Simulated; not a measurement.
**B3H+ (quartet): correlated methods under varied settings**

Aim: run B3H+ (quartet) at one geometry under a spread of methods and options, and see what each costs and gives.

Method: the settings change from run to run; program: unnamed code, Gaussian basis.

25 further runs of the same task are left out: 9 that didn't finish, 16 set aside as unsound or not needed.

## (1) The geometry

The geometry is a PBE0/def2-TZVP stationary point (not a proven minimum) of the parent state, kept for this charge and spin.

4 atoms, charge 1, spin multiplicity 4.

Atoms are counted from 1 here; the program's logs count them from 0.

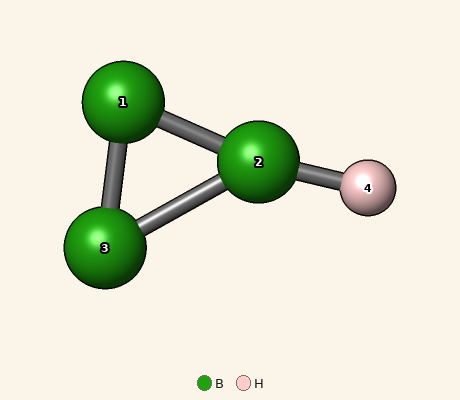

The geometry (boron green, hydrogen pink); atoms are numbered from 1 in the order of the file.

## (2) CCSDT on UHF/STO-3G

The input, in.yaml:

```yaml
crystal:
  periodic: [false, false, false]
  atoms:
    - {symbol: B, position_ang: [0.000000, -0.796508, -0.346642]}
    - {symbol: B, position_ang: [0.000000, 0.061998, 0.950518]}
    - {symbol: B, position_ang: [0.000000, 0.685766, -0.794078]}
    - {symbol: H, position_ang: [0.000000, 0.522819, 2.040076]}
basis:
  gaussian: {orbitals: STO-3G, fitting: {mean_field: def2-universal-jkfit}}
total_charge: 1
magnetization: {spin_polarized: true, initial_magnetization: 3}
correlation: {method: ccsdt, electrons: outside_noble_gas}
```

Launch:

```sh
dft run in.yaml --threads 1 --pin off --events-out ev --progress --plain --max-ram 2393MiB
```

Log:

```text
Functional definition: HF
  name "HF"
  cite "Fock, Z. Phys. 61, 126 (1930) doi:10.1007/BF01340294"
  parent pbe
  exchange = exact_x
  correlation = 0
243 factors; integrals over basis functions are off by at most 3.1e-3 eV
mean field evaluation 1: about -1988.4173 eV, gradient 1.0e1 eV
mean field evaluation 2: about -1990.0660 eV, gradient 5.0e0 eV
mean field evaluation 4: about -1990.8133 eV, gradient 1.2e0 eV
mean field evaluation 8: about -1990.9152 eV, gradient 2.3e-2 eV
mean field evaluation 16: about -1990.9020 eV, gradient 3.4e-1 eV
mean field evaluation 32: about -1988.7292 eV, gradient 5.2e-1 eV
mean field evaluation 64: about -1988.4488 eV, gradient 5.4e-2 eV
mean field evaluation 96: about -1988.7348 eV, gradient 2.0e0 eV
mean field -1990.91522143 eV, -73.1647848969 hartree, gradient 1.1e-6 eV, S^2 3.798112; 7 other end points of the search recorded, 0 dependent functions left out
determinant -1990.91522143 eV, -73.1647848969 hartree, with singles and doubles -1994.04487934 eV, -73.2797977035 hartree
determinant -1988.76356811 eV, -73.0857130956 hartree, with singles and doubles -1992.44892908 eV, -73.2211476133 hartree
determinant -1988.59656701 eV, -73.0795759184 hartree, with singles and doubles -1992.20080694 eV, -73.2120292927 hartree
determinant -1988.44889636 eV, -73.0741491221 hartree, with singles and doubles -1990.77795257 eV, -73.1597403593 hartree
determinant -1988.39180888 eV, -73.0720511961 hartree, with singles and doubles -1991.71419640 eV, -73.1941466852 hartree
3 core orbitals not correlated: weight in the atoms' cores, before any rotation towards them, 1.000 or more for the frozen orbitals, at most 0.000 for the correlated occupied ones
reference -1990.91522143 eV, -73.1647848969 hartree; 6, 3 occupied and 7, 10 virtual orbitals, 243 factors
second order -2.36031784 eV of doubles, -0.00000000 eV of singles
cycle   1  -2.81586663 eV  change   -4.6e-1 eV  update   7.4e-2
cycle   2  -3.16178040 eV  change   -3.5e-1 eV  update   3.9e-2
cycle   3  -3.24700272 eV  change   -8.5e-2 eV  update   2.0e-2
cycle   4  -3.26873366 eV  change   -2.2e-2 eV  update   1.2e-2
cycle   5  -3.28037834 eV  change   -1.2e-2 eV  update   6.2e-3
cycle   6  -3.28155838 eV  change   -1.2e-3 eV  update   3.7e-3
cycle   7  -3.28277947 eV  change   -1.2e-3 eV  update   2.4e-3
cycle   8  -3.28502857 eV  change   -2.2e-3 eV  update   1.5e-3
cycle   9  -3.28465364 eV  change    3.7e-4 eV  update   8.9e-4
cycle  10  -3.28469720 eV  change   -4.4e-5 eV  update   5.1e-4
cycle  11  -3.28491063 eV  change   -2.1e-4 eV  update   3.2e-4
cycle  12  -3.28504315 eV  change   -1.3e-4 eV  update   2.1e-4
cycle  13  -3.28509673 eV  change   -5.4e-5 eV  update   1.4e-4
cycle  14  -3.28493885 eV  change    1.6e-4 eV  update   1.0e-4
cycle  15  -3.28488099 eV  change    5.8e-5 eV  update   6.8e-5
cycle  16  -3.28489033 eV  change   -9.3e-6 eV  update   4.5e-5
cycle  17  -3.28490691 eV  change   -1.7e-5 eV  update   3.0e-5
cycle  18  -3.28491430 eV  change   -7.4e-6 eV  update   1.9e-5
cycle  19  -3.28490318 eV  change    1.1e-5 eV  update   1.2e-5
cycle  20  -3.28489646 eV  change    6.7e-6 eV  update   7.6e-6
cycle  21  -3.28489377 eV  change    2.7e-6 eV  update   5.4e-6
cycle  22  -3.28489120 eV  change    2.6e-6 eV  update   3.8e-6
cycle  23  -3.28488933 eV  change    1.9e-6 eV  update   2.7e-6
cycle  24  -3.28488775 eV  change    1.6e-6 eV  update   1.8e-6
cycle  25  -3.28488741 eV  change    3.4e-7 eV  update   1.3e-6
cycle  26  -3.28488724 eV  change    1.7e-7 eV  update   7.7e-7
Total energy: -1994.20010867 eV, -73.2855022764 hartree
```

It took 0.93 s on 1 thread of Arm Neoverse V2, shared host.

From the report: ⟨S²⟩ of the determinant 3.798 (pure quartet: 3.75); correlation -3.2849 eV; T1 0.028; largest double amplitude 0.07.

## (3) CASCI(7,5)/STO-3G

The input, in.yaml:

```yaml
crystal:
  periodic: [false, false, false]
  atoms:
    - {symbol: B, position_ang: [0.000000, -0.796508, -0.346642]}
    - {symbol: B, position_ang: [0.000000, 0.061998, 0.950518]}
    - {symbol: B, position_ang: [0.000000, 0.685766, -0.794078]}
    - {symbol: H, position_ang: [0.000000, 0.522819, 2.040076]}
basis:
  gaussian: {orbitals: STO-3G}
total_charge: 1
magnetization: {spin_polarized: false, initial_magnetization: 3}
correlation: {active_space: {window: {electrons: 7, orbitals: 5}, fixed_orbitals: true, states: [{multiplicity: 4, weights: [0.5, 0.5]}], root: 1}}
scf: {lower_state_search: full}
output: {forces: true}
```

Launched as before.

Log:

```text
Functional definition: HF
  name "HF"
  cite "Fock, Z. Phys. 61, 126 (1930) doi:10.1007/BF01340294"
  parent pbe
  exchange = exact_x
  correlation = 0
280 factors; integrals over basis functions are off by at most 2.0e-8 eV
mean field evaluation 1: about -1988.2352 eV, gradient 1.1e1 eV
mean field evaluation 2: about -1988.2544 eV, gradient 1.1e1 eV
mean field evaluation 4: about -1990.6161 eV, gradient 2.4e0 eV
mean field evaluation 8: about -1990.7367 eV, gradient 1.9e-1 eV
mean field evaluation 16: about -1990.7404 eV, gradient 2.5e-6 eV
mean field evaluation 32: about -1990.7401 eV, gradient 9.1e-2 eV
mean field evaluation 64: about -1889.1911 eV, gradient 1.2e2 eV
mean field evaluation 96: about -1990.7332 eV, gradient 1.2e-1 eV
mean field evaluation 128: about -1990.7322 eV, gradient 1.7e-1 eV
mean field evaluation 160: about -1990.7320 eV, gradient 1.6e-1 eV
mean field -1990.74044786 eV, -73.1583620865 hartree, gradient 2.5e-6 eV, S^2 3.750000; 10 other end points of the search recorded, 0 dependent functions left out
reference -1990.74044786 eV, -73.1583620865 hartree; 9, 6 occupied and 7, 10 virtual orbitals, 280 factors
state -1990.74061604 eV, -73.1583682669 hartree
state -1988.28410567 eV, -73.0680931759 hartree
the calculation of the forces begins
Total energy: -1988.28410567 eV, -73.0680931759 hartree
Atom 0 at     0.000000    -0.796508    -0.346642 Å, force     0.000000    -1.057934     1.181265 eV/Å
Atom 1 at     0.000000     0.061998     0.950518 Å, force    -0.000000     3.358303    -3.865684 eV/Å
Atom 2 at     0.000000     0.685766    -0.794078 Å, force    -0.000000    -0.656412     3.089259 eV/Å
Atom 3 at     0.000000     0.522819     2.040076 Å, force    -0.000000    -1.643957    -0.404840 eV/Å
Dipole moment:     0.000000    -0.593616    -0.290801 e Å
```

It took 0.24 s on 1 thread of Arm Neoverse V2, shared host.

From the report: 6 determinants; active occupations (of the averaged states) 2.00, 1.50, 1.50, 1.00, 1.00.

## (4) HF/cc-pVDZ

The input, in.yaml:

```yaml
crystal:
  periodic: [false, false, false]
  atoms:
    - {symbol: B, position_ang: [0.000000, -0.796508, -0.346642]}
    - {symbol: B, position_ang: [0.000000, 0.061998, 0.950518]}
    - {symbol: B, position_ang: [0.000000, 0.685766, -0.794078]}
    - {symbol: H, position_ang: [0.000000, 0.522819, 2.040076]}
basis:
  gaussian: {orbitals: cc-pVDZ}
total_charge: 1
magnetization: {spin_polarized: true, initial_magnetization: 3}
hamiltonian: {xc: hf, pseudopotentials: {relativity: none}}
scf: {lower_state_search: off}
output: {forces: true, orbitals: {seedname: orbitals}}
```

Same command.

Log:

```text
Functional definition: HF
  name "HF"
  cite "Fock, Z. Phys. 61, 126 (1930) doi:10.1007/BF01340294"
  parent pbe
  exchange = exact_x
  correlation = 0
these checks for a lower state are left out or cut short: stability, starts, cluster_reference, orbital_swaps, neighbouring_geometries, increment
441 factors; integrals over basis functions are off by at most 8.9e-4 eV
mean field evaluation 1: about -2014.2286 eV, gradient 1.1e1 eV
mean field evaluation 2: about -2014.2313 eV, gradient 1.1e1 eV
mean field evaluation 4: about -2016.0354 eV, gradient 2.2e0 eV
mean field evaluation 8: about -2016.2688 eV, gradient 2.7e-1 eV
mean field evaluation 16: about -2016.2788 eV, gradient 2.1e-6 eV
mean field -2016.27879485 eV, -74.0968790280 hartree, gradient 2.1e-6 eV, S^2 3.808809; 0 other end points of the search recorded, 0 dependent functions left out
the calculation of the forces begins
reference -2016.27879485 eV, -74.0968790280 hartree; 9, 6 occupied and 38, 41 virtual orbitals, 441 factors
Total energy: -2016.27879485 eV, -74.0968790280 hartree
Atom 0 at     0.000000    -0.796508    -0.346642 Å, force    -0.000000    -0.110691     0.228934 eV/Å
Atom 1 at     0.000000     0.061998     0.950518 Å, force     0.000000    -2.068770     3.025862 eV/Å
Atom 2 at     0.000000     0.685766    -0.794078 Å, force     0.000000     1.651896    -2.866421 eV/Å
Atom 3 at     0.000000     0.522819     2.040076 Å, force    -0.000000     0.527565    -0.388376 eV/Å
Dipole moment:     0.000000     0.043191    -0.012828 e Å
Checks for a lower state left out: stability, starts, cluster_reference, orbital_swaps, neighbouring_geometries, increment
```

Run time: 0.27 s. Hardware: 1 thread of Arm Neoverse V2, shared host.

From the report: ⟨S²⟩ of the determinant 3.809 (pure quartet: 3.75).

## (5) CCSD(T) on UHF/cc-pVDZ

The input, in.yaml:

```yaml
crystal:
  periodic: [false, false, false]
  atoms:
    - {symbol: B, position_ang: [0.000000, -0.796508, -0.346642]}
    - {symbol: B, position_ang: [0.000000, 0.061998, 0.950518]}
    - {symbol: B, position_ang: [0.000000, 0.685766, -0.794078]}
    - {symbol: H, position_ang: [0.000000, 0.522819, 2.040076]}
basis:
  gaussian: {orbitals: cc-pVDZ, point_charges: [{charge: 0.50, position_ang: [2.865, -0.825, -0.737]}]}
total_charge: 1
magnetization: {spin_polarized: true, initial_magnetization: 3}
correlation: {method: ccsd_t, electrons: valence}
scf: {omitted_lower_state_checks: [cluster_reference]}
```

Launched as before.

Log:

```text
Functional definition: HF
  name "HF"
  cite "Fock, Z. Phys. 61, 126 (1930) doi:10.1007/BF01340294"
  parent pbe
  exchange = exact_x
  correlation = 0
these checks for a lower state are left out or cut short: cluster_reference
441 factors; integrals over basis functions are off by at most 9.4e-4 eV
mean field evaluation 1: about -2012.0411 eV, gradient 1.1e1 eV
mean field evaluation 2: about -2012.0440 eV, gradient 1.1e1 eV
mean field evaluation 4: about -2013.9010 eV, gradient 2.3e0 eV
mean field evaluation 8: about -2014.1446 eV, gradient 2.8e-1 eV
mean field evaluation 16: about -2014.1563 eV, gradient 2.1e-6 eV
mean field -2014.15628781 eV, -74.0188783330 hartree, gradient 2.1e-6 eV, S^2 3.805523; 3 other end points of the search recorded, 0 dependent functions left out
3 core orbitals not correlated: weight in the atoms' cores, before any rotation towards them, 1.000 or more for the frozen orbitals, at most 0.000 for the correlated occupied ones
reference -2014.15628781 eV, -74.0188783330 hartree; 6, 3 occupied and 38, 41 virtual orbitals, 441 factors
second order -4.05339976 eV of doubles, -0.00000000 eV of singles
cycle   1  -4.65439854 eV  change   -6.0e-1 eV  update   7.3e-2
cycle   2  -4.92802354 eV  change   -2.7e-1 eV  update   3.4e-2
cycle   3  -4.96969714 eV  change   -4.2e-2 eV  update   1.7e-2
cycle   4  -4.97793661 eV  change   -8.2e-3 eV  update   9.7e-3
cycle   5  -4.98466231 eV  change   -6.7e-3 eV  update   5.4e-3
cycle   6  -4.98629649 eV  change   -1.6e-3 eV  update   3.0e-3
cycle   7  -4.98766722 eV  change   -1.4e-3 eV  update   2.1e-3
cycle   8  -4.98810225 eV  change   -4.4e-4 eV  update   1.5e-3
cycle   9  -4.98796006 eV  change    1.4e-4 eV  update   9.0e-4
cycle  10  -4.98836025 eV  change   -4.0e-4 eV  update   5.4e-4
cycle  11  -4.98839644 eV  change   -3.6e-5 eV  update   3.6e-4
cycle  12  -4.98839713 eV  change   -6.9e-7 eV  update   2.2e-4
cycle  13  -4.98824476 eV  change    1.5e-4 eV  update   1.2e-4
cycle  14  -4.98825639 eV  change   -1.2e-5 eV  update   6.1e-5
cycle  15  -4.98828481 eV  change   -2.8e-5 eV  update   3.8e-5
cycle  16  -4.98829473 eV  change   -9.9e-6 eV  update   2.1e-5
cycle  17  -4.98828405 eV  change    1.1e-5 eV  update   1.2e-5
cycle  18  -4.98827741 eV  change    6.6e-6 eV  update   6.0e-6
perturbative correction -0.22925994 eV, -0.0084251475 hartree
Total energy: -2019.37382516 eV, -74.2106192940 hartree
Checks for a lower state left out: cluster_reference
```

Run time: 0.96 s. Hardware: 1 thread of Arm Neoverse V2, shared host.

From the report: ⟨S²⟩ of the determinant 3.806 (pure quartet: 3.75); correlation -5.2175 eV; T1 0.032; largest double amplitude 0.05.

## (6) CCSD(T) on UHF/cc-pVDZ

Edit in.yaml of step 5 so:

```diff
@@ -8,3 +8,3 @@
 basis:
-  gaussian: {orbitals: cc-pVDZ, point_charges: [{charge: 0.50, position_ang: [2.865, -0.825, -0.737]}]}
+  gaussian: {orbitals: cc-pVDZ}
 total_charge: 1
@@ -12,2 +12 @@
 correlation: {method: ccsd_t, electrons: valence}
-scf: {omitted_lower_state_checks: [cluster_reference]}
```

Same command.

Log:

```text
Functional definition: HF
  name "HF"
  cite "Fock, Z. Phys. 61, 126 (1930) doi:10.1007/BF01340294"
  parent pbe
  exchange = exact_x
  correlation = 0
441 factors; integrals over basis functions are off by at most 8.9e-4 eV
mean field evaluation 1: about -2014.2286 eV, gradient 1.1e1 eV
mean field evaluation 2: about -2014.2313 eV, gradient 1.1e1 eV
mean field evaluation 4: about -2016.0354 eV, gradient 2.2e0 eV
mean field evaluation 8: about -2016.2688 eV, gradient 2.7e-1 eV
mean field evaluation 16: about -2016.2788 eV, gradient 2.1e-6 eV
mean field evaluation 32: about -2015.3987 eV, gradient 2.6e0 eV
mean field evaluation 64: about -2014.5438 eV, gradient 7.8e-1 eV
mean field evaluation 96: about -2014.5907 eV, gradient 5.1e-1 eV
mean field -2016.27879485 eV, -74.0968790280 hartree, gradient 2.1e-6 eV, S^2 3.808809; 3 other end points of the search recorded, 0 dependent functions left out
3 core orbitals not correlated: weight in the atoms' cores, before any rotation towards them, 1.000 or more for the frozen orbitals, at most 0.000 for the correlated occupied ones
reference -2016.27879485 eV, -74.0968790280 hartree; 6, 3 occupied and 38, 41 virtual orbitals, 441 factors
second order -4.07866897 eV of doubles, -0.00000000 eV of singles
cycle   1  -4.67870349 eV  change   -6.0e-1 eV  update   7.3e-2
cycle   2  -4.95154287 eV  change   -2.7e-1 eV  update   3.4e-2
cycle   3  -4.99372744 eV  change   -4.2e-2 eV  update   1.7e-2
cycle   4  -5.00255890 eV  change   -8.8e-3 eV  update   1.0e-2
cycle   5  -5.00959064 eV  change   -7.0e-3 eV  update   5.5e-3
cycle   6  -5.01118281 eV  change   -1.6e-3 eV  update   3.0e-3
cycle   7  -5.01261661 eV  change   -1.4e-3 eV  update   2.1e-3
cycle   8  -5.01302827 eV  change   -4.1e-4 eV  update   1.5e-3
cycle   9  -5.01288425 eV  change    1.4e-4 eV  update   8.9e-4
cycle  10  -5.01328387 eV  change   -4.0e-4 eV  update   5.2e-4
cycle  11  -5.01330947 eV  change   -2.6e-5 eV  update   3.4e-4
cycle  12  -5.01330482 eV  change    4.6e-6 eV  update   2.1e-4
cycle  13  -5.01315760 eV  change    1.5e-4 eV  update   1.1e-4
cycle  14  -5.01316621 eV  change   -8.6e-6 eV  update   5.6e-5
cycle  15  -5.01319039 eV  change   -2.4e-5 eV  update   3.4e-5
cycle  16  -5.01319840 eV  change   -8.0e-6 eV  update   1.9e-5
cycle  17  -5.01318810 eV  change    1.0e-5 eV  update   1.0e-5
cycle  18  -5.01318158 eV  change    6.5e-6 eV  update   5.1e-6
perturbative correction -0.23314058 eV, -0.0085677585 hartree
Total energy: -2021.52511702 eV, -74.2896778117 hartree
```

Wall time 1.2 s (1 thread of Arm Neoverse V2, shared host).

From the report: ⟨S²⟩ of the determinant 3.809 (pure quartet: 3.75); correlation -5.2463 eV; T1 0.033; largest double amplitude 0.05.

## (7) CISD/cc-pVDZ

Edit in.yaml of step 6 so:

```diff
@@ -10,3 +10,4 @@
 total_charge: 1
-magnetization: {spin_polarized: true, initial_magnetization: 3}
-correlation: {method: ccsd_t, electrons: valence}
+magnetization: {spin_polarized: false, initial_magnetization: 3}
+correlation: {active_space: {ras: {orbitals: [6, 3, 38], electrons: 15, max_holes: 2, max_particles: 2}, fixed_orbitals: true}}
+accuracy: high
```

Launched as before.

Log:

```text
Functional definition: HF
  name "HF"
  cite "Fock, Z. Phys. 61, 126 (1930) doi:10.1007/BF01340294"
  parent pbe
  exchange = exact_x
  correlation = 0
1029 factors; integrals over basis functions are off by at most 2.5e-9 eV
mean field evaluation 1: about -2014.0454 eV, gradient 1.3e1 eV
mean field evaluation 2: about -2014.0481 eV, gradient 1.3e1 eV
mean field evaluation 4: about -2015.9541 eV, gradient 2.0e0 eV
mean field evaluation 8: about -2016.0752 eV, gradient 2.2e-1 eV
mean field evaluation 16: about -2016.0860 eV, gradient 1.7e-8 eV
mean field evaluation 32: about -2015.5191 eV, gradient 7.6e0 eV
mean field -2016.08604177 eV, -74.0897954827 hartree, gradient 1.7e-8 eV, S^2 3.750000; 5 other end points of the search recorded, 0 dependent functions left out
reference -2016.08604177 eV, -74.0897954827 hartree; 9, 6 occupied and 38, 41 virtual orbitals, 1029 factors
state -2021.09232386 eV, -74.2737729563 hartree
Total energy: -2021.09232386 eV, -74.2737729563 hartree
```

Wall time 24 s (1 thread of Arm Neoverse V2, shared host).

From the report: 350,646 determinants.

## (8) All runs side by side

Where basis and cores are those of an earlier UCCSDT(Q)/cc-pVDZ run (-2021.5934 eV), and the state is the same kind, the miss against it is given.

```csv
level,correlated,functions,energy (eV),from UCCSDT(Q) (meV),time
CCSDT on UHF/STO-3G,outside noble gas,16,-1994.2001,,0.93 s
"CASCI(7,5)/STO-3G (excited root 1 of an average)",,16,-1988.2841,,0.24 s
HF/cc-pVDZ,,47,-2016.2788,,0.27 s
CCSD(T) on UHF/cc-pVDZ (beside a point charge),valence,47,-2019.3738,,0.96 s
CCSD(T) on UHF/cc-pVDZ,valence,47,-2021.5251,68.3,1.2 s
CISD/cc-pVDZ,all,47,-2021.0923,,24 s
```

## (9) What came out

```
quantity                                                     value
    runs                                                         6
quickest  CASCI(7,5)/STO-3G (excited root 1 of an average), 0.24 s
 slowest                                        CISD/cc-pVDZ, 24 s
```

What this shows: Total energies in different bases, with other cores or another treatment of relativity can't be set against each other. CISD/cc-pVDZ took 98 times as long as CASCI(7,5)/STO-3G (excited root 1 of an average); the jobs differ in more than the method.
